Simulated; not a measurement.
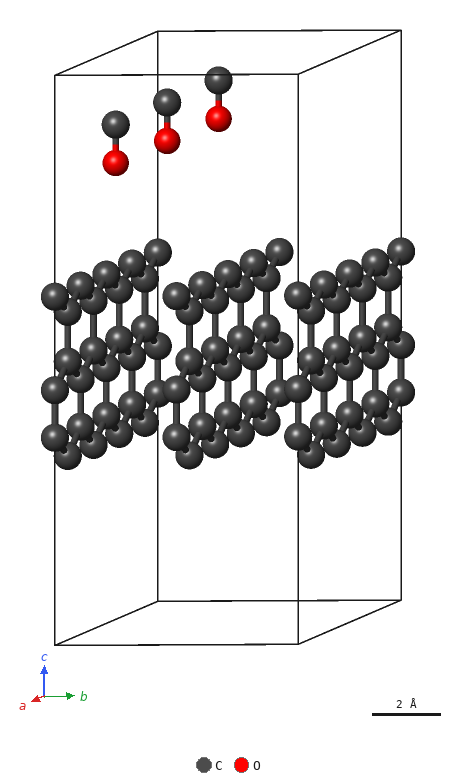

Fig. 1: The structure as given in the input (ball-and-stick view of the 2 × 1 repeat of the cell, with the vacuum cut short, seen slightly off an axis).

**C25O: single-point calculation (part 1 of 2)**

C25O (slab, 26 atoms in the cell), computed with DFT PBE+D3(BJ), scalar-relativistic, plane waves, PAW, PAW set soft_1, no spin polarisation.

The structure derives from an entry of the Crystallography Open Database. Figures and captions count atoms from 1; the log counts them from 0 in places.

## Input
```yaml
crystal:
  lattice:
    - [4.9311586502, 0.0, 0.0]
    - [-2.4655793251, 6.7895556517, 0.0]
    - [0.0, 0.0, 24.0859273492]
  atoms:
    - { symbol: C, position: [0.25, 0.0, 0.1660720778] }
    - { symbol: C, position: [0.25, 0.5, 0.1660720778] }
    - { symbol: C, position: [0.75, 0.0, 0.1660720778] }
    - { symbol: C, position: [0.75, 0.5, 0.1660720778] }
    - { symbol: C, position: [0.0, 0.0, 0.1955956979] }
    - { symbol: C, position: [0.0, 0.5, 0.1955956979] }
    - { symbol: C, position: [0.5, 0.0, 0.1955956979] }
    - { symbol: C, position: [0.5, 0.5, 0.1955956979] }
    - { symbol: C, position: [0.0, 0.0, 0.2546772037] }
    - { symbol: C, position: [0.0, 0.5, 0.2546772037] }
    - { symbol: C, position: [0.5, 0.0, 0.2546772037] }
    - { symbol: C, position: [0.5, 0.5, 0.2546772037] }
    - { symbol: C, position: [0.25, 0.0, 0.2834904297] }
    - { symbol: C, position: [0.25, 0.5, 0.2834904297] }
    - { symbol: C, position: [0.75, 0.0, 0.2834904297] }
    - { symbol: C, position: [0.75, 0.5, 0.2834904297] }
    - { symbol: C, position: [0.25, 0.0, 0.3453287427] }
    - { symbol: C, position: [0.25, 0.5, 0.3453287427] }
    - { symbol: C, position: [0.75, 0.0, 0.3453287427] }
    - { symbol: C, position: [0.75, 0.5, 0.3453287427] }
    - { symbol: C, position: [0.0, 0.0, 0.3710020054] }
    - { symbol: C, position: [0.0, 0.5, 0.3710020054] }
    - { symbol: C, position: [0.5, 0.0, 0.3710020054] }
    - { symbol: C, position: [0.5, 0.5, 0.3710020054] }
    - { symbol: O, position: [0.0, 0.25, 0.5370740832] }
    - { symbol: C, position: [0.0, 0.25, 0.5848198056] }
basis:
  ecutwfc: 420
kpoints:
  mp_grid: { grid: [6, 4, 1] }
hamiltonian:
  xc: pbe
  pseudopotentials: { kind: paw, paw: { folder: soft_1 } }
  dispersion: d3bj
scf:
  occupations: { method: gaussian, width: 0.05 }
output:
  forces: true
  eigenvalues: true
  write_density: true
  write_potential: true
  elf: true
  volumetric_format: npy
efield:
  axis: 3
  dipole_correction: true
  ramp_width: 0.04
```

Machine: 2 threads of Arm Neoverse N1, 98 GiB of memory available, shared host.

Launched with:
```bash
dft run input.yaml --threads 2 --pin off --max-ram 6144MiB --backend cpu --events-out ev --progress --plain --runs-dir out
```

## What the program printed
```
Engine: dft, aarch64-unknown-linux-gnu
Pseudopotentials: kind: paw
Pseudopotential: C, paw, valence charge 4, recommended cutoff 420 eV (normal), [file]
Pseudopotential: O, paw, valence charge 6, recommended cutoff 420 eV (normal), [file]
Functional definition: PBE
  parameter kappa = 0.804
  parameter beta = 0.06672455060314922
  exchange = pbe_x(kappa = kappa, mu = beta*pi^2/3)
  correlation = pbe_c(beta = beta)
Crystal: 26 atoms, lattice volume = 806.406 Å³
Basis set: ecut = 420 eV, 15739 PW (Γ), exchange–correlation on 72×100×324 points (8 copies of the dense FFT grid, shifted against one another)
Bands: 79, of which v1, the nominal top of the filled ones, is band 53 counted from 1 (52 counted from 0)
Symmetry: 2 space group operations
Space group: P2 (ITA 3), of the structure as read, at distance tolerance 9.3e-5 Å
k-points: 14 of 24
Non-local potential: C, projectors of the file, l = 0: 2, l = 1: 2, l = 2: 1
Non-local potential: O, projectors of the file, l = 0: 2, l = 1: 2, l = 2: 1
PAW form: soft (Blöchl's): semilocal exchange-correlation on the pseudo side does not see the compensation charge
PAW one-centre angular grid: C, 110 points (default); XC on 64 Gauss nodes
PAW one-centre angular grid: O, 110 points (default); XC on 64 Gauss nodes
Initial wavefunctions: pseudopotential atomic-orbital guess
Functional: x = pbe(κ = 0.804, μ = 0.2195149727645171), c = pbe(β = 0.06672455060314922)
SCF iter   1: F=—  HF=-6828.295794 eV  |F-HF|=—  |Δ(HF+E_count)|=         —  Δρ=6.69e-2  dr2=3.65e1  ethr=3.10e-3  p=-0.000 e·Å  D=-1.35e-7 V/Å  ΔV_dip=0.00 eV  dr2_dipole=2.22e0  V_vac-E_F(+/−)=8.68/8.68 eV  ⟨swp⟩=6.0  Hψ=4838  notcnv=0  defer=131
efield: sawtooth ramp at fractional position 0.8554 (placed from the atoms, in the widest stretch of the axis that holds none; the zero of the levels goes with the place), width 0.0400; the density the first Hamiltonian is built on has a dipole p = -0.000 e·Å; the dipole correction subtracts the counter field D = -1.35e-7 V/Å, which shifts the + side's vacuum level by +0.00 eV against the − side's; the planar-averaged density in the ramp window peaks in size at 2.0e-7 e/Å³
preconditioner: auto → LDOS  [metal: Δε(μ)=0.003 eV  Ē_g=13.775 eV  σ=0.050 eV  W_gap=0.03  n_scr=106 (ndim 8)  ℏωp=13.3 eV  f_vac=0.601  D(μ)=23.04/eV (n_scr^D=156)  β→1.0]
SCF iter   2: F=—  HF=-6818.403249 eV  |F-HF|=—  |Δ(HF+E_count)|=    9.89e0  Δρ=4.23e-2  dr2=1.50e1  ethr=3.10e-3  p=0.208 e·Å  D=4.66e-2 V/Å  ΔV_dip=-1.12 eV  dr2_dipole=4.63e-2  V_vac-E_F(+/−)=6.91/8.04 eV  ⟨swp⟩=3.0  Hψ=2948  notcnv=0  defer=262
SCF iter   3: F=—  HF=-6827.055048 eV  |F-HF|=—  |Δ(HF+E_count)|=    8.65e0  Δρ=7.19e-2  dr2=1.05e2  ethr=3.10e-3  p=-0.483 e·Å  D=-1.08e-1 V/Å  ΔV_dip=2.61 eV  dr2_dipole=3.71e1  V_vac-E_F(+/−)=10.31/7.70 eV  ⟨swp⟩=4.0  Hψ=3074  notcnv=0  defer=269  recentre
SCF iter   4: F=—  HF=-6816.792219 eV  |F-HF|=—  |Δ(HF+E_count)|=    1.03e1  Δρ=1.81e-2  dr2=4.49e0  ethr=3.10e-3  p=0.762 e·Å  D=1.71e-1 V/Å  ΔV_dip=-4.12 eV  dr2_dipole=1.09e0  V_vac-E_F(+/−)=3.71/7.82 eV  ⟨swp⟩=3.0  Hψ=2723  notcnv=0  defer=235
SCF iter   5: F=—  HF=-6816.152012 eV  |F-HF|=—  |Δ(HF+E_count)|=   6.40e-1  Δρ=6.63e-3  dr2=1.11e0  ethr=3.10e-3  p=0.507 e·Å  D=1.14e-1 V/Å  ΔV_dip=-2.74 eV  dr2_dipole=3.03e-1  V_vac-E_F(+/−)=4.98/7.72 eV  ⟨swp⟩=2.2  Hψ=1937  notcnv=0  defer=249
SCF iter   6: F=—  HF=-6816.013760 eV  |F-HF|=—  |Δ(HF+E_count)|=   1.38e-1  Δρ=2.87e-3  dr2=1.50e-1  ethr=1.05e-3  p=0.223 e·Å  D=4.99e-2 V/Å  ΔV_dip=-1.20 eV  dr2_dipole=1.72e-2  V_vac-E_F(+/−)=5.98/7.18 eV  ⟨swp⟩=2.0  Hψ=1815  notcnv=0  defer=256
SCF iter   7: F=—  HF=-6815.991453 eV  |F-HF|=—  |Δ(HF+E_count)|=   2.23e-2  Δρ=1.34e-3  dr2=2.90e-2  ethr=1.41e-4  p=0.154 e·Å  D=3.45e-2 V/Å  ΔV_dip=-0.83 eV  dr2_dipole=4.07e-4  V_vac-E_F(+/−)=6.19/7.02 eV  ⟨swp⟩=2.0  Hψ=1389  notcnv=0  defer=256
SCF iter   8: F=—  HF=-6815.987597 eV  |F-HF|=—  |Δ(HF+E_count)|=   3.86e-3  Δρ=6.74e-4  dr2=8.39e-3  ethr=2.74e-5  p=0.063 e·Å  D=1.41e-2 V/Å  ΔV_dip=-0.34 eV  dr2_dipole=1.15e-3  V_vac-E_F(+/−)=6.60/6.94 eV  ⟨swp⟩=2.0  Hψ=1706  notcnv=0  defer=256
SCF iter   9: F=—  HF=-6815.987319 eV  |F-HF|=—  |Δ(HF+E_count)|=   2.78e-4  Δρ=3.53e-4  dr2=3.06e-3  ethr=7.91e-6  p=0.050 e·Å  D=1.12e-2 V/Å  ΔV_dip=-0.27 eV  dr2_dipole=9.85e-4  V_vac-E_F(+/−)=6.66/6.93 eV  ⟨swp⟩=1.2  Hψ=1248  notcnv=0  defer=256
SCF iter  10: F=—  HF=-6815.987208 eV  |F-HF|=—  |Δ(HF+E_count)|=   1.11e-4  Δρ=1.52e-4  dr2=6.84e-4  ethr=2.88e-6  p=0.046 e·Å  D=1.03e-2 V/Å  ΔV_dip=-0.25 eV  dr2_dipole=2.85e-4  V_vac-E_F(+/−)=6.68/6.93 eV  ⟨swp⟩=2.4  Hψ=1284  notcnv=0  defer=256
SCF iter  11: F=—  HF=-6815.987068 eV  |F-HF|=—  |Δ(HF+E_count)|=   1.39e-4  Δρ=3.23e-4  dr2=1.07e-3  ethr=6.46e-7  p=0.068 e·Å  D=1.52e-2 V/Å  ΔV_dip=-0.37 eV  dr2_dipole=5.96e-5  V_vac-E_F(+/−)=6.57/6.94 eV  ⟨swp⟩=3.0  Hψ=1686  notcnv=0  defer=256
SCF iter  12: F=—  HF=-6815.986874 eV  |F-HF|=—  |Δ(HF+E_count)|=   1.95e-4  Δρ=5.73e-5  dr2=7.49e-5  ethr=6.46e-7  p=0.066 e·Å  D=1.49e-2 V/Å  ΔV_dip=-0.36 eV  dr2_dipole=1.21e-5  V_vac-E_F(+/−)=6.58/6.94 eV  ⟨swp⟩=2.0  Hψ=1831  notcnv=0  defer=256
SCF iter  13: F=—  HF=-6815.987491 eV  |F-HF|=—  |Δ(HF+E_count)|=   6.17e-4  Δρ=2.42e-5  dr2=1.24e-5  ethr=7.07e-8  p=0.067 e·Å  D=1.51e-2 V/Å  ΔV_dip=-0.36 eV  dr2_dipole=1.83e-6  V_vac-E_F(+/−)=6.57/6.94 eV  ⟨swp⟩=1.6  Hψ=877  notcnv=0  defer=256
SCF iter  14: F=—  HF=-6815.987492 eV  |F-HF|=—  |Δ(HF+E_count)|=   1.19e-6  Δρ=9.25e-6  dr2=2.06e-6  ethr=1.17e-8  p=0.068 e·Å  D=1.51e-2 V/Å  ΔV_dip=-0.36 eV  dr2_dipole=2.26e-7  V_vac-E_F(+/−)=6.57/6.94 eV  ⟨swp⟩=2.0  Hψ=1018  notcnv=0  defer=256
SCF iter  15: F=—  HF=-6815.987492 eV  |F-HF|=—  |Δ(HF+E_count)|=   1.91e-7  Δρ=4.40e-6  dr2=2.00e-7  ethr=1.95e-9  p=0.068 e·Å  D=1.52e-2 V/Å  ΔV_dip=-0.37 eV  dr2_dipole=2.36e-8  V_vac-E_F(+/−)=6.57/6.94 eV  ⟨swp⟩=2.0  Hψ=1094  notcnv=0  defer=256
SCF iter  16: F=-6815.987492 eV  HF=-6815.987492 eV  |F-HF|=1.32e-8  |Δ(HF+E_count)|=   2.79e-8  Δρ=1.85e-6  dr2=2.83e-8  ethr=9.43e-11  p=0.068 e·Å  D=1.52e-2 V/Å  ΔV_dip=-0.37 eV  dr2_dipole=7.82e-12  V_vac-E_F(+/−)=6.57/6.94 eV  ⟨swp⟩=36.5  Hψ=13106  notcnv=0
SCF 1 converged in 16 iterations: F = -6815.987492 eV  dr2 = 2.83e-8
  greatest PAW one-centre occupation: 0.892 electrons in one spin orbital (limit 2), on the O atom at site 24 (counted from 0), in its partial waves of l = 0
```

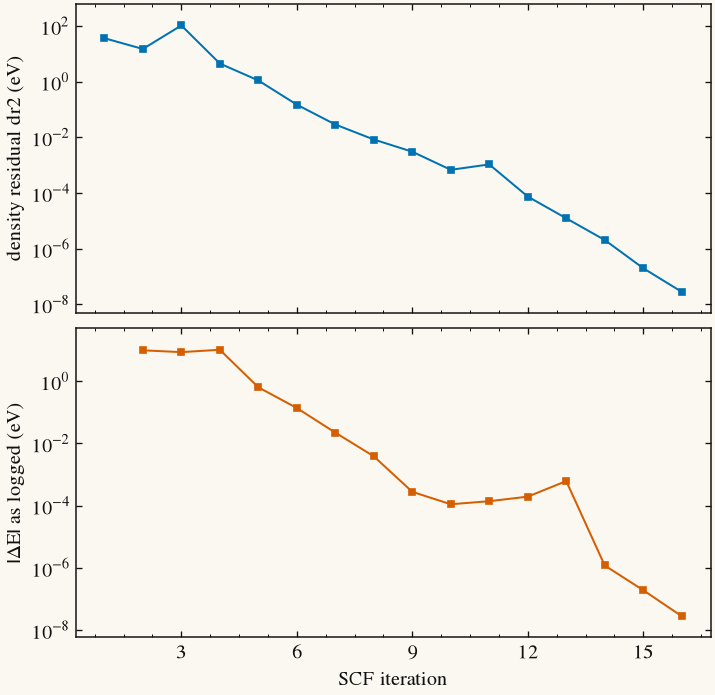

Fig. 2: Convergence of the self-consistent field: density residual dr2 and size of the energy change against the SCF iteration. The residual comes down, with one marked jump up, by a factor of about 7, at step 3.

```
WARN: The output density's exchange-correlation potential varies sharply where the density is thin. Do not read a vacuum level from v_tot or v_xc, or from such a field of the output density. On a cell that repeats whose density bears no net charge and no dipole along the vacuum's axis use v_es (v_loc + v_h of the components); under efield.dipole_correction with no amplitude use v_es + v_field, which holds any external_charges[].barrier, or the levels of the report's work_function block, which leave it out; under a non-zero efield.amplitude the vacuum is tilted and has no level; on a cell that repeats and bears such a dipole with no correction it is tilted too, and efield.dipole_correction with no amplitude gives each side of its ramp a level where efield: is served; in a cell that repeats whose density bears a net charge (total_charge, or a fill off its count) it is curved and has none; of a slab under crystal.periodic whose density bears no net charge use v_es, which has a level on each side, short of where the two are joined; of another it falls or rises all the way out and has none; of a slab beside external_charges read slab_vacuum_level instead, which it has where they leave it neutral. The grid or the basis barely resolves most such structure, and the values can differ between equally converged runs; as a rule a tighter scf.convergence.dr2_threshold does not remove it. Where the density itself ripples (under the LDA too) a higher basis.ecutwfc lessens it. The files hold the spikes' plane waves up to the density's cutoff. Files: v_tot_of_output_density and the like, and their columns of v_z.tsv (output.write_potential); v_xc_of_output_density and the like, and their columns of v_comp_z.tsv (output.write_potential_components). Measured: with its Gaussian average of σ = 0.25 Å subtracted twice, the exchange-correlation potential is over 0.1 eV at 4380 of the grid points where the equally averaged density (valence and model cores) is under 1e-3 e/Å³, and 1.50 eV at the most among them, at an averaged density of 4.0e-4 e/Å³. The input density's (outcome.potential() and, of a run that writes arrays, v_tot and v_xc) is over 0.1 eV, so measured, at 4362 points of its own thin density, 1.50 eV at the most. See output.write_potential in the manual, Limitations
SCF converged after 16 iterations
Free energy (F): -6815.987492 eV
Harris-Foulkes:  -6815.987492 eV  (|F-HF|=1.32e-8)
Internal energy: -6815.959253 eV  (E = F + TS)
E sigma→0 (E₀):  -6815.973373 eV
Entropy (-TS):   -0.028239 eV (-1.086 meV/atom)
Fermi energy:    -2.909302 eV
Dipole field:    D = 0.015177 V/Å  (p = 0.067634 e·Å, saw-weighted, corrected)
Work function:   Φ+ = 6.5721 eV   Φ− = 6.9377 eV
Levels:          The Fermi level and band energies are counted from a zero that moves with the ramp; work functions are not
```

The PBE+D3(BJ) single point behind this (26 atoms in its input) took 2.4 min (wall time) on 2 threads of Arm Neoverse N1. The machine was shared, and the program was a development build.
